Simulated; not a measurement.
```cif
data_structure
_symmetry_space_group_name_H-M 'P 1'
_symmetry_Int_Tables_number 1
_cell_length_a 2.5895
_cell_length_b 2.5895
_cell_length_c 3.5548
_cell_angle_alpha 90.000
_cell_angle_beta 90.000
_cell_angle_gamma 90.000
_cell_volume 23.84
loop_
_atom_site_label
_atom_site_type_symbol
_atom_site_fract_x
_atom_site_fract_y
_atom_site_fract_z
_atom_site_occupancy
Mn1 Mn 0.50000 0.50000 0.50000 1
Ir1 Ir 0.00000 0.00000 0.00000 1
```

Space group P4/mmm; computed pressure about 5 GPa in this cell; computed without spin polarisation.

Theory: DFT LDA, scalar-relativistic, plane waves, PAW.

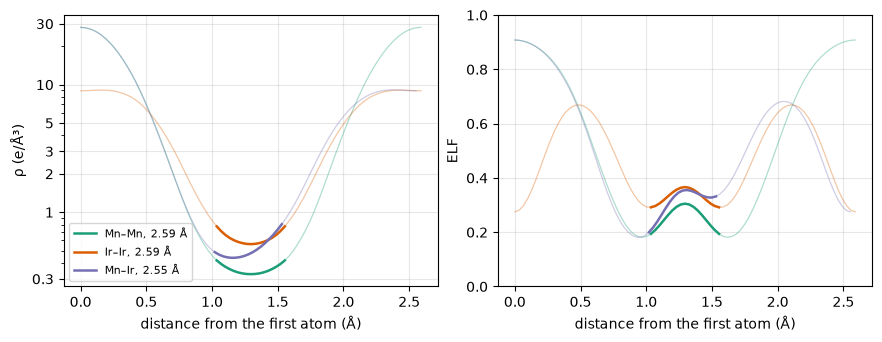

MnIr. Valence pseudo-density and electron localisation function along straight lines between neighbouring atoms. Thin, pale parts lie inside the atomic spheres.

The density is the valence pseudo-density of a PAW calculation; it isn't the true density close to the nuclei.

What can be read from the curves?

Answer. Mn–Mn (2.59 Å): the density is about 0.33 e/Å³ at the midpoint; the ELF is about 0.30 at the midpoint.
Ir–Ir (2.59 Å): ρ is about 0.56 e/Å³ halfway; the ELF is about 0.35 at the midpoint.
Mn–Ir (2.55 Å): ρ at the midpoint is about 0.47 e/Å³; the ELF is about 0.35 at the midpoint.

Timing: the LDA cell relaxation behind this (2 atoms in its input) took 66 s of wall time on one thread of AMD EPYC (Zen 3), with a peak memory of 0.47 GiB. The command was `dft run input.yaml --threads 1 --pin off --max-ram 3072MiB --backend cpu --events-out ev --progress --plain --runs-dir out`. The host was shared with other jobs. The program was a development build.
